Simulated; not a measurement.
# Si7Ge: other elements on the same sites

The structure type of Si7Ge is kept and its elements are changed: Ge → C, Si → Sn. Wanted are volume, gap and formation energy of each.

Program: an electronic-structure code. Level of theory: DFT PBEsol, scalar-relativistic, plane waves, PAW. These are calculated values, not measurements.

### Step 1. The starting structure

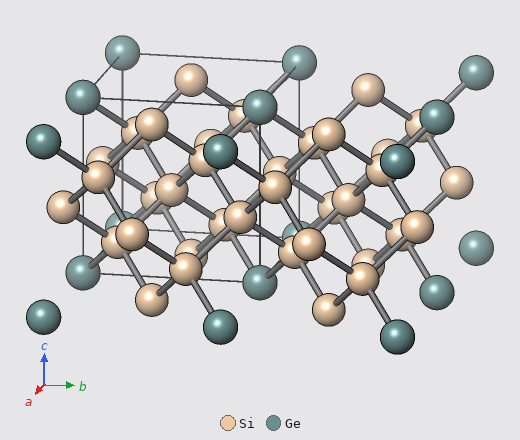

Start, viewed slightly off an axis; silicon light orange, germanium teal. 2×2×1 cells are drawn. Atoms on the faces are drawn again on the opposite ones.

Coordinates:

```cif
data_structure
_symmetry_space_group_name_H-M 'P 1'
_symmetry_Int_Tables_number 1
_cell_length_a 5.4654
_cell_length_b 5.4654
_cell_length_c 5.4654
_cell_angle_alpha 90.000
_cell_angle_beta 90.000
_cell_angle_gamma 90.000
_cell_volume 163.25
loop_
_atom_site_label
_atom_site_type_symbol
_atom_site_fract_x
_atom_site_fract_y
_atom_site_fract_z
_atom_site_occupancy
Si1 Si 0.25262 0.25262 0.25262 1
Si2 Si 0.00000 0.50000 0.50000 1
Si3 Si 0.50000 0.50000 0.00000 1
Si4 Si 0.50000 0.00000 0.50000 1
Si5 Si 0.74738 0.25262 0.74738 1
Si6 Si 0.74738 0.74738 0.25262 1
Si7 Si 0.25262 0.74738 0.74738 1
Ge1 Ge 0.00000 0.00000 0.00000 1
```

Source of the structure: the Materials Project (structure only).

### Step 2. A first look at the start

Contents of input.yaml:

```yaml
crystal:
  lattice:
    - [5.46539507, 0.0, 0.0]
    - [0.0, 5.46539507, 0.0]
    - [0.0, 0.0, 5.46539507]
  atoms:
    - { symbol: Si, position: [0.25261521, 0.25261521, 0.25261521] }
    - { symbol: Si, position: [0.0, 0.5, 0.5] }
    - { symbol: Si, position: [0.5, 0.5, 0.0] }
    - { symbol: Si, position: [0.5, 0.0, 0.5] }
    - { symbol: Si, position: [0.74738479, 0.25261521, 0.74738479] }
    - { symbol: Si, position: [0.74738479, 0.74738479, 0.25261521] }
    - { symbol: Si, position: [0.25261521, 0.74738479, 0.74738479] }
    - { symbol: Ge, position: [0.0, 0.0, 0.0] }
basis:
  ecutwfc: 420
kpoints:
  mp_grid: { grid: [4, 4, 4] }
hamiltonian:
  xc: pbesol
scf:
  occupations: { method: gaussian, width: 0.1 }
output:
  forces: true
  stress: true
  eigenvalues: true
```

Command:

```
dft run input.yaml --threads 2 --pin off --max-ram 5120MiB --backend cpu --events-out ev --progress --plain --runs-dir out
```

Log, shortened:

```text
Warning: RAYON_NUM_THREADS=2 ignored (pool sized by the plan → 2); use --threads N
[...]
Pseudopotentials: kind: paw
Pseudopotential: Si, paw, valence charge 4, recommended cutoff 420 eV (normal), Si.paw
Pseudopotential: Ge, paw, valence charge 14, recommended cutoff 420 eV (normal), Ge.paw
Functional definition: PBEsol
[...]
Crystal: 8 atoms, lattice volume = 163.254 Å³
Basis set: ecut = 420 eV, 3191 PW (Γ), exchange–correlation on 80×80×80 points (8 copies of the dense FFT grid, shifted against one another)
Bands: 29, of which v1, the nominal top of the filled ones, is band 21 counted from 1 (20 counted from 0)
Symmetry: 24 space group operations
Space group: P-43m (ITA 215), of the structure as read, at distance tolerance 5.5e-5 Å
[...]
Fermi energy:    6.613373 eV
[...]
--- Forces (eV/Å), atoms counted from 1 ---
  atom   1  Si    -0.00108820    -0.00108820    -0.00108820
  atom   2  Si    -0.00000000    -0.00000000     0.00000000
  atom   3  Si    -0.00000000     0.00000000    -0.00000000
  atom   4  Si    -0.00000000     0.00000000    -0.00000000
  atom   5  Si     0.00108820    -0.00108820     0.00108820
  atom   6  Si     0.00108820     0.00108820    -0.00108820
  atom   7  Si    -0.00108820     0.00108820     0.00108820
  atom   8  Ge    -0.00000000     0.00000000    -0.00000000
[...]
--- Stress (GPa, compression-positive) ---
       -0.300601       0.000000       0.000000
        0.000000      -0.300601      -0.000000
        0.000000      -0.000000      -0.300601
  P = ⅓ Tr σ = -0.3006 GPa (-3.006 kbar)
--- Band table (eV; the first three rows and the last of 10) ---
[... band rows left out ...]
[...]
```

Wall time 1.4 s (2 threads of Intel Xeon 6975P-C (Granite Rapids), shared host); peak memory 0.42 GiB.

From the probe: pressure -0.3 GPa, largest force 0.00 eV/Å, gap on this mesh 0.28 eV. The gap decides the next run's mesh: 8×8×8 points and a smearing of 0.01 eV.

### Step 3. The relaxation

input.yaml, as its differences from that of step 2:

```diff
@@ -17,3 +17,3 @@
 kpoints:
-  mp_grid: { grid: [4, 4, 4] }
+  mp_grid: { grid: [8, 8, 8] }
 hamiltonian:
@@ -21,3 +21,3 @@
 scf:
-  occupations: { method: gaussian, width: 0.1 }
+  occupations: { method: gaussian, width: 0.01 }
 output:
@@ -26 +26,10 @@
   eigenvalues: true
+  write_density: true
+  write_potential: true
+  elf: true
+  volumetric_format: npy
+relax:
+  adjacent_minimum: "off"
+  f_tol: 0.005
+  max_steps: 80
+  cell: { stress_tol: 0.05 }
```

Command:

```
dft run input.yaml --threads 2 --pin off --max-ram 5120MiB --backend cpu --events-out ev --progress --plain --runs-dir out
```

Log:

```text
Warning: RAYON_NUM_THREADS=2 ignored (pool sized by the plan → 2); use --threads N
Engine: dft, x86_64-unknown-linux-gnu
[... 4 set-up lines as earlier in the session ...]
  exchange = pbesol_x
  correlation = pbesol_c
Crystal: 8 atoms, lattice volume = 163.254 Å³
Basis set: ecut = 420 eV, 3191 PW (Γ), exchange–correlation on 80×80×80 points (8 copies of the dense FFT grid, shifted against one another)
Bands: 29, of which v1, the nominal top of the filled ones, is band 21 counted from 1 (20 counted from 0)
[... 2 set-up lines as earlier in the session ...]
k-points: 35 of 512 (time reversal used)
Non-local potential: Si, projectors of the file, l = 0: 2, l = 1: 2, l = 2: 2
Non-local potential: Ge, projectors of the file, l = 0: 2, l = 1: 2, l = 2: 3, l = 3: 1
PAW form: soft (Blöchl's): semilocal exchange-correlation on the pseudo side does not see the compensation charge
PAW frozen core: Si, regenerated for the run's functional, and the local potential with it (the file was generated under x = pbe(κ = 0.804, μ = 0.2195149727645171), c = pbe(β = 0.06672455060314922))
PAW frozen core: Ge, regenerated for the run's functional, and the local potential with it (the file was generated under x = pbe(κ = 0.804, μ = 0.2195149727645171), c = pbe(β = 0.06672455060314922))
PAW one-centre angular grid: Si, 110 points (default); XC on 64 Gauss nodes
PAW one-centre angular grid: Ge, 590 points (default); XC on 64 Gauss nodes
Initial density: superposition of atomic densities (neutral atoms: chi_scale 0, normalization atom), corrected by the library's trained network
Initial wavefunctions: pseudopotential atomic-orbital guess
Functional: x = pbesol(κ = 0.804, μ = 0.12345679012345678), c = pbesol(β = 0.046)
SCF iter   1: F=—  HF=-8603.909913 eV  |F-HF|=—  |Δ(HF+E_count)|=         —  Δρ=2.89e-3  dr2=1.75e-2  ethr=1.77e-3  ⟨swp⟩=7.1  Hψ=5209  notcnv=0
preconditioner: auto → Resta (q_TF=auto, 2.176 Å⁻¹)  ε∞=5.4  [insulator: Δε(μ)=0.268 eV  Ē_g=7.877 eV  σ=0.010 eV  W_gap=1.00  n_scr=26 (ndim 8)  ℏωp=16.4 eV  f_vac=0.000  D(μ)=0.00/eV (n_scr^D=0)  ε∞_Penn≈5.4]
SCF iter   2: F=—  HF=-8603.906816 eV  |F-HF|=—  |Δ(HF+E_count)|=   3.10e-3  Δρ=1.67e-3  dr2=5.86e-3  ethr=4.16e-5  ⟨swp⟩=1.6  Hψ=1354  notcnv=0  defer=76
SCF iter   3: F=—  HF=-8603.906066 eV  |F-HF|=—  |Δ(HF+E_count)|=   7.49e-4  Δρ=4.93e-4  dr2=2.51e-4  ethr=1.39e-5  ⟨swp⟩=2.1  Hψ=1827  notcnv=0  defer=103
SCF iter   4: F=—  HF=-8603.905837 eV  |F-HF|=—  |Δ(HF+E_count)|=   2.29e-4  Δρ=1.86e-4  dr2=5.93e-5  ethr=5.98e-7  ⟨swp⟩=2.0  Hψ=1656  notcnv=0  defer=103
SCF iter   5: F=—  HF=-8603.905782 eV  |F-HF|=—  |Δ(HF+E_count)|=   5.49e-5  Δρ=6.88e-5  dr2=5.35e-6  ethr=1.41e-7  ⟨swp⟩=2.1  Hψ=1476  notcnv=0  defer=103
SCF iter   6: F=—  HF=-8603.905782 eV  |F-HF|=—  |Δ(HF+E_count)|=   8.56e-7  Δρ=9.49e-6  dr2=1.05e-7  ethr=1.27e-8  ⟨swp⟩=2.0  Hψ=1647  notcnv=0  defer=103
SCF iter   7: F=-8603.905782 eV  HF=-8603.905782 eV  |F-HF|=1.61e-9  |Δ(HF+E_count)|=   1.93e-7  Δρ=1.97e-6  dr2=3.39e-9  ethr=2.38e-10  ⟨swp⟩=12.6  Hψ=6675  notcnv=0
SCF 1 converged in 7 iterations: F = -8603.905782 eV  dr2 = 3.39e-9
relax step   1: F+E_penalty+E_count = -8603.90578170 eV  Δ(F+E_penalty+E_count) = +0.000e0 eV  max|allowed force component| = 1.731e-3 eV/Å  Δτ_max = 0.0000 Å  P = -0.308 GPa  Ω = 163.254 Å³  (7 SCF iters, dr2 threshold 1.00e-7 eV, accepted)
Crystal: 8 atoms, lattice volume = 162.802 Å³
Initial density: handed on by an earlier stage of this run
Initial wavefunctions: those handed on with the density
iter 1 solved again at ethr=1.36e-7 eV; its pass at ethr=3.10e-3 eV (dr2=5.70e-5 eV) is discarded
SCF iter   1: F=—  HF=-8603.906494 eV  |F-HF|=—  |Δ(HF+E_count)|=         —  Δρ=1.60e-4  dr2=5.97e-5  ethr=1.36e-7  ⟨swp⟩=2.9  Hψ=5640  notcnv=0
preconditioner: auto → Resta (q_TF=auto, 2.177 Å⁻¹)  ε∞=5.3  [insulator: Δε(μ)=0.282 eV  Ē_g=7.896 eV  σ=0.010 eV  W_gap=1.00  n_scr=26 (ndim 8)  ℏωp=16.5 eV  f_vac=0.000  D(μ)=0.00/eV (n_scr^D=0)  ε∞_Penn≈5.3]
SCF iter   2: F=—  HF=-8603.906382 eV  |F-HF|=—  |Δ(HF+E_count)|=   1.12e-4  Δρ=9.19e-5  dr2=2.08e-5  ethr=1.36e-7  ⟨swp⟩=1.0  Hψ=1015  notcnv=0
SCF iter   3: F=—  HF=-8603.906376 eV  |F-HF|=—  |Δ(HF+E_count)|=   5.36e-6  Δρ=1.38e-5  dr2=3.86e-7  ethr=4.95e-8  ⟨swp⟩=2.9  Hψ=1711  notcnv=0
SCF iter   4: F=-8603.906376 eV  HF=-8603.906377 eV  |F-HF|=1.23e-7  |Δ(HF+E_count)|=   2.06e-7  Δρ=8.06e-6  dr2=8.81e-8  ethr=5.63e-10  ⟨swp⟩=9.2  Hψ=6952  notcnv=0
SCF 2 converged in 4 iterations: F = -8603.906376 eV  dr2 = 8.81e-8
relax step   2: F+E_penalty+E_count = -8603.90637649 eV  Δ(F+E_penalty+E_count) = -5.948e-4 eV  max|allowed force component| = 1.068e-3 eV/Å  Δτ_max = 0.0003 Å  P = -0.058 GPa  Ω = 162.802 Å³  energy of the carried Pulay correction = +7.759e-5 eV  (4 SCF iters, dr2 threshold 2.37e-7 eV, accepted)
Crystal: 8 atoms, lattice volume = 162.698 Å³
iter 1 solved again at ethr=8.57e-9 eV; its pass at ethr=3.10e-3 eV (dr2=3.60e-6 eV) is discarded
SCF iter   1: F=—  HF=-8603.906512 eV  |F-HF|=—  |Δ(HF+E_count)|=         —  Δρ=3.89e-5  dr2=3.82e-6  ethr=8.57e-9  ⟨swp⟩=3.1  Hψ=5371  notcnv=0
preconditioner: auto → Resta (q_TF=auto, 2.177 Å⁻¹)  ε∞=5.3  [insulator: Δε(μ)=0.279 eV  Ē_g=7.897 eV  σ=0.010 eV  W_gap=1.00  n_scr=26 (ndim 8)  ℏωp=16.5 eV  f_vac=0.000  D(μ)=0.00/eV (n_scr^D=0)  ε∞_Penn≈5.3]
SCF iter   2: F=—  HF=-8603.906414 eV  |F-HF|=—  |Δ(HF+E_count)|=   9.84e-5  Δρ=2.23e-5  dr2=1.36e-6  ethr=8.57e-9  ⟨swp⟩=1.5  Hψ=1361  notcnv=0
SCF iter   3: F=—  HF=-8603.906414 eV  |F-HF|=—  |Δ(HF+E_count)|=   1.91e-7  Δρ=6.35e-6  dr2=7.76e-8  ethr=3.23e-9  ⟨swp⟩=2.7  Hψ=1792  notcnv=0
SCF iter   4: F=—  HF=-8603.906414 eV  |F-HF|=—  |Δ(HF+E_count)|=   3.23e-8  Δρ=2.43e-6  dr2=1.04e-8  ethr=1.85e-10  ⟨swp⟩=2.0  Hψ=1749  notcnv=0
SCF iter   5: F=-8603.906414 eV  HF=-8603.906414 eV  |F-HF|=5.37e-10  |Δ(HF+E_count)|=   9.54e-9  Δρ=5.35e-7  dr2=3.58e-10  ethr=1.99e-11  ⟨swp⟩=7.0  Hψ=5005  notcnv=0
SCF 3 converged in 5 iterations: F = -8603.906414 eV  dr2 = 3.58e-10
relax step   3: F+E_penalty+E_count = -8603.90641368 eV  Δ(F+E_penalty+E_count) = -3.719e-5 eV  max|allowed force component| = 3.506e-4 eV/Å  Δτ_max = 0.0001 Å  P = +0.000 GPa  Ω = 162.698 Å³  energy of the carried Pulay correction = +9.556e-5 eV  (5 SCF iters, dr2 threshold 8.35e-9 eV, accepted)
Initial wavefunctions: pseudopotential atomic-orbital guess (no wavefunctions were taken with the density)
iter 1 solved again at ethr=1.61e-7 eV; its pass at ethr=3.10e-3 eV (dr2=6.75e-5 eV) is discarded
SCF iter   1: F=—  HF=-8603.906408 eV  |F-HF|=—  |Δ(HF+E_count)|=         —  Δρ=2.86e-6  dr2=2.02e-9  ethr=1.61e-7  ⟨swp⟩=3.2  Hψ=7925  notcnv=0
eigensolver tolerance schedule: the retry pair's looser diagonalisation over-reported the residual by 33389.29 of it (diagonalisation noise at an unbounded share of the residual, at the tolerance the schedule requests for it); recorded, not acted on — ethr = c·dr2/N_el stays at c = 1.0e-1
SCF iter   2: F=—  HF=-8603.906308 eV  |F-HF|=—  |Δ(HF+E_count)|=   9.97e-5  Δρ=1.41e-6  dr2=5.15e-10  ethr=4.81e-12  ⟨swp⟩=3.1  Hψ=2460  notcnv=0
SCF iter   3: F=-8603.906308 eV  HF=-8603.906308 eV  |F-HF|=3.09e-11  |Δ(HF+E_count)|=   2.41e-9  Δρ=3.23e-7  dr2=6.40e-11  ethr=1.00e-12  ⟨swp⟩=4.9  Hψ=4924  notcnv=0
SCF 4 converged in 3 iterations: F = -8603.906308 eV  dr2 = 6.40e-11
relax step   4: F+E_penalty+E_count = -8603.90630793 eV  Δ(F+E_penalty+E_count) = +1.057e-4 eV  max|allowed force component| = 3.508e-4 eV/Å  Δτ_max = 0.0000 Å  P = -0.000 GPa  Ω = 162.698 Å³  stress off target by 3.81e-4 GPa  SCF on the basis re-selected at this cell (its energy is not comparable with the rows above)  (3 SCF iters)
basis re-selected at this cell: Δ(F+E_penalty+E_count) = +1.057e-4 eV, ΔP = -0.001 GPa vs the last step (what re-selecting the basis moved, of the pressure what is left beyond the Pulay correction that the steps carried, after the strain that the cell walked since its last selection, with what the two solves' SCF thresholds leave and, on support functions, any second-order correction that the steps lacked; it is no measure of the basis error at this ecutwfc). This SCF's stress stands 3.81e-4 GPa from its target on what of the cell is left free (relax.cell.stress_tol is 5.00e-2 GPa) and its largest allowed force component is 3.51e-4 eV/Å (relax.f_tol is 5.00e-3 eV/Å): within both
SCF converged after 3 iterations
Free energy (F): -8603.906308 eV
Harris-Foulkes:  -8603.906308 eV  (|F-HF|=3.09e-11)
Internal energy: -8603.906308 eV  (E = F + TS)
E sigma→0 (E₀):  -8603.906308 eV
Fermi energy:    6.629155 eV
--- Per-component energies (eV) ---
  E_band       = -133.678132
  E_kinetic    = 393.448224
  E_local      = -3218.246861  (includes V_loc(G=0)·N_el)
  E_nonlocal   = 602.947907
  E_hartree    = 1406.161706
  E_xc         = -457.692024
  E_vxc        = -392.532599  (∫ρ·V_xc dr)
  E_paw        = -5472.196062  (= ΣΔE_a)
  E_vpaw       = -331.618846  (= ΣTr[D̂ρ^β])
  E_aug_tail   = 0.000324  (compensation charges beyond the density's cutoff)
  E_ewald      = -1859.468382
  E_core_change = 1.138861  (= ΣΔE_core)
  E_smearing   = -0.000000  (= −TS)
  E_closure    = -0.000000  (closes the sum)
  Σ components = -8603.906308   (vs F -8603.906308, Δ=0.00e0)
--- Forces (eV/Å), atoms counted from 1 ---
  atom   1  Si    -0.00035076    -0.00035076    -0.00035076
  atom   2  Si    -0.00000000     0.00000000     0.00000000
  atom   3  Si     0.00000000     0.00000000     0.00000000
  atom   4  Si     0.00000000     0.00000000     0.00000000
  atom   5  Si     0.00035076    -0.00035076     0.00035076
  atom   6  Si     0.00035076     0.00035076    -0.00035076
  atom   7  Si    -0.00035076     0.00035076     0.00035076
  atom   8  Ge     0.00000000     0.00000000     0.00000000
  max |Σ_I F_I| component: 9.25e-17 eV/Å
--- Stress (GPa, compression-positive) ---
       -0.000381       0.000000      -0.000000
        0.000000      -0.000381       0.000000
       -0.000000       0.000000      -0.000381
  P = ⅓ Tr σ = -0.0004 GPa (-0.004 kbar)
--- Band table (eV; the first three rows and the last of 35) ---
  k-point 0: bands = ["-17.6640", "-17.6640", "-17.6640", "-17.6383", "-17.6383", "-5.6101", "-1.9481", "-1.3839", "-1.3839", "-1.3603", "-1.3603", "-1.3603", "3.5706", "3.5706", "3.5706", "3.6178", "3.6178", "3.6178", "6.4896", "6.4896", "6.4896", "6.7684", "7.1560", "7.1560", "7.1560", "7.2186", "7.2186", "9.0252", "9.0252"]
  k-point 1: bands = ["-17.6640", "-17.6640", "-17.6640", "-17.6383", "-17.6382", "-5.5426", "-2.4484", "-1.7086", "-1.3633", "-1.3374", "-1.3374", "-0.4339", "3.3958", "3.4020", "3.4020", "3.4152", "3.6587", "3.6587", "6.0244", "6.2275", "6.2275", "6.9040", "7.2696", "7.5083", "7.5083", "7.5319", "7.5656", "8.8544", "9.3804"]
  k-point 2: bands = ["-17.6640", "-17.6640", "-17.6640", "-17.6383", "-17.6382", "-5.3409", "-3.2348", "-1.6818", "-1.3114", "-1.2795", "-1.2795", "0.6171", "3.0187", "3.0201", "3.0201", "3.0392", "3.8436", "3.8436", "5.0668", "5.6757", "5.6757", "6.9880", "7.8778", "8.2882", "8.4079", "8.4079", "8.4447", "8.4777", "10.1851"]
  k-point 34: bands = ["-17.6641", "-17.6641", "-17.6641", "-17.6380", "-17.6380", "-3.6325", "-3.1739", "-3.1739", "-3.1739", "-0.7906", "-0.5071", "-0.5071", "-0.5071", "5.1606", "5.1606", "5.2130", "5.2130", "5.2130", "5.3905", "5.3905", "5.3905", "7.4543", "7.9080", "7.9080", "7.9080", "9.6711", "9.6711", "9.6711", "9.8393"]
--- Relaxed structure (3 steps of the walk, 3 accepted, 1 SCFs on fresh bases) ---
  F+E_penalty+E_count = -8603.90630793 eV   max|allowed force component| = 3.508e-4 eV/Å   (the final SCF, on the basis selected at the relaxed cell)
  cell:  # Å, volume = 162.6977 Å³
    - [5.459176814428343, -1.2839532962581574e-34, 2.8888949165808538e-33]
    - [-1.9259299443872356e-34, 5.459176814428343, -5.649394503535891e-33]
    - [2.8888949165808538e-33, -5.649394503535891e-33, 5.459176814428343]
  atoms:
    - { symbol: Si, position: [0.25259768167927055, 0.25259768167927055, 0.25259768167927055] }
    - { symbol: Si, position: [-1.549811013487381e-21, 0.5, 0.5] }
    - { symbol: Si, position: [0.5, 0.5, -9.298866080921362e-22] }
    - { symbol: Si, position: [0.5, -1.5498110134868488e-21, 0.5] }
    - { symbol: Si, position: [0.7474023183207297, 0.25259768167927055, 0.7474023183207297] }
    - { symbol: Si, position: [0.7474023183207297, 0.7474023183207297, 0.25259768167927055] }
    - { symbol: Si, position: [0.25259768167927055, 0.7474023183207297, 0.7474023183207297] }
    - { symbol: Ge, position: [-1.549811013487311e-21, -1.5498110134868842e-21, -9.298866080921654e-22] }
```

Wall time 17 s (2 threads of Intel Xeon 6975P-C (Granite Rapids), shared host); peak memory 0.54 GiB.

Relaxation path:

| step | energy from step 1 (eV/cell) | largest force component (eV/Å) | pressure (GPa) | volume (Å³) |
| --- | --- | --- | --- | --- |
| 1 | 0.0000 | 0.0017 | -0.31 | 163.25 |
| 2 | -0.0006 | 0.0011 | -0.06 | 162.80 |
| 3 | -0.0006 | 0.0004 | 0.00 | 162.70 |
| 4 | -0.0005 | 0.0004 | 0.00 | 162.70 |

Step 1 is the start. Step 4 repeats the geometry before it on a plane-wave basis chosen anew for that cell, so its energy need not be comparable with the rows above.

|  | before | after | change |
| --- | --- | --- | --- |
| a (Å) | 5.465 | 5.459 | -0.1 % |
| b (Å) | 5.465 | 5.459 | -0.1 % |
| c (Å) | 5.465 | 5.459 | -0.1 % |
| volume (Å³/atom) | 20.41 | 20.34 | -0.3 % |
| shortest distance (Å) | 2.358 | 2.356 | -0.1 % |
| space group (0.01 Å) | P-43m | P-43m | same |

Forces and stress were held to the start's 24 operations: a distortion of lower symmetry was not tested.

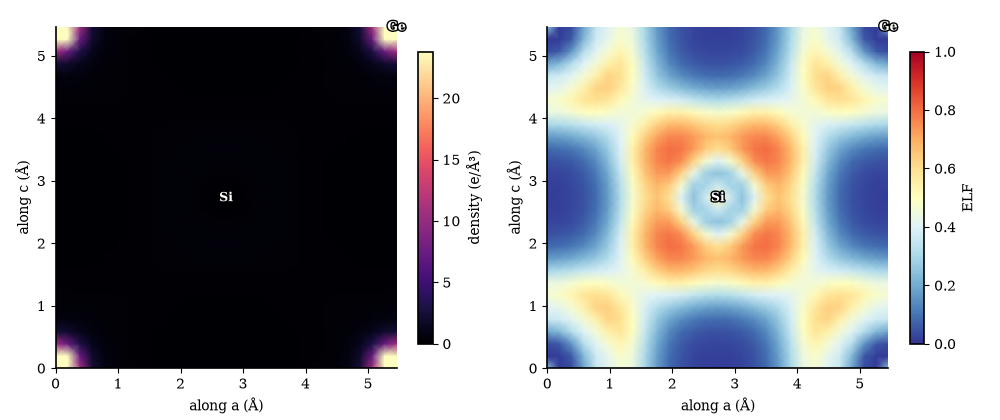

Density (left) and ELF (right) in a lattice plane of the grid's cell (edges 5.46 and 5.46 Å, at 1.000 of the third edge), which holds Si and Ge. Only atoms in the plane are labelled; the density scale stops at 23.80 e/Å³. Both are smooth fields of the valence electrons: close to the nuclei they are not physical.

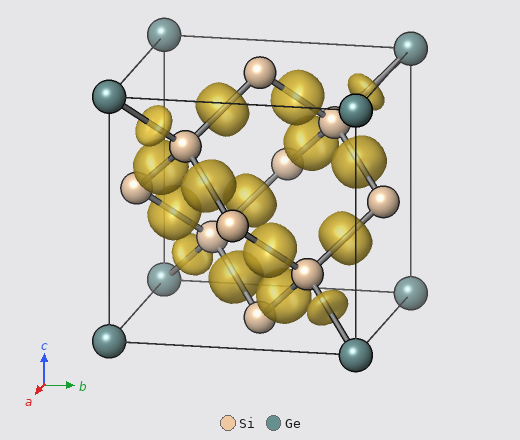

Surface of ELF = 0.85, drawn in one cell.

Maxima of ELF outside the ion cores: 0.95 on the Si–Si line, 1.0 Å from Si; 0.92 on the Si–Ge line, 1.0 Å from Si.

### Step 4. Band edges over the zone

Contents of input.yaml:

```yaml
crystal:
  lattice:
    - [5.4591768144, 0.0, 0.0]
    - [0.0, 5.4591768144, 0.0]
    - [0.0, 0.0, 5.4591768144]
  atoms:
    - { symbol: Si, position: [0.2525976817, 0.2525976817, 0.2525976817] }
    - { symbol: Si, position: [0.0, 0.5, 0.5] }
    - { symbol: Si, position: [0.5, 0.5, 0.0] }
    - { symbol: Si, position: [0.5, 0.0, 0.5] }
    - { symbol: Si, position: [0.7474023183, 0.2525976817, 0.7474023183] }
    - { symbol: Si, position: [0.7474023183, 0.7474023183, 0.2525976817] }
    - { symbol: Si, position: [0.2525976817, 0.7474023183, 0.7474023183] }
    - { symbol: Ge, position: [0.0, 0.0, 0.0] }
basis:
  ecutwfc: 420
kpoints:
  mp_grid: { grid: [8, 8, 8] }
  band_path: { path: [VBM, CBM], npoints: 2 }
hamiltonian:
  xc: pbesol
scf:
  occupations: { method: gaussian, width: 0.01 }
output:
  forces: true
  stress: true
  eigenvalues: true
checkpoint:
  read: start.run
  write: ck
  compress: false
  write_wavefunctions: false
  write_every: 100000
```

Command:

```
dft run input.yaml --threads 2 --pin off --max-ram 5120MiB --backend cpu --events-out ev --progress --plain --runs-dir out
```

Log, shortened:

```text
[...]
SCF converged after 2 iterations
Free energy (F): -8603.906308 eV
[...]
E sigma→0 (E₀):  -8603.906308 eV
Fermi energy:    6.629154 eV
[...]
--- Forces (eV/Å), atoms counted from 1 ---
  atom   1  Si    -0.00035066    -0.00035066    -0.00035066
  atom   2  Si    -0.00000000    -0.00000000     0.00000000
  atom   3  Si    -0.00000000     0.00000000    -0.00000000
[...]
  atom   6  Si     0.00035066     0.00035066    -0.00035066
  atom   7  Si    -0.00035066     0.00035066     0.00035066
  atom   8  Ge    -0.00000000     0.00000000     0.00000000
[...]
--- Stress (GPa, compression-positive) ---
       -0.000390       0.000000      -0.000000
       -0.000000      -0.000390      -0.000000
        0.000000      -0.000000      -0.000390
  P = ⅓ Tr σ = -0.0004 GPa (-0.004 kbar)
--- Band table (eV; the first three rows and the last of 35) ---
[... band rows left out ...]
[...]
```

Wall time 8 s (2 threads of Intel Xeon 6975P-C (Granite Rapids), shared host); peak memory 0.49 GiB.

start.run is the saved state of the run that this one goes on from.

The edges found: valence top at (0.000, 0.000, 0.000), conduction bottom at (0.000, 0.000, 0.000), gap 0.279 eV.

### Step 5. The substitution Ge → C, Si → Sn

The start of Sn7C: fractional positions of relaxed Si7Ge, cell scaled by 1.109, a guess from tabulated radii.

(Part 1 of 3 ends here.)
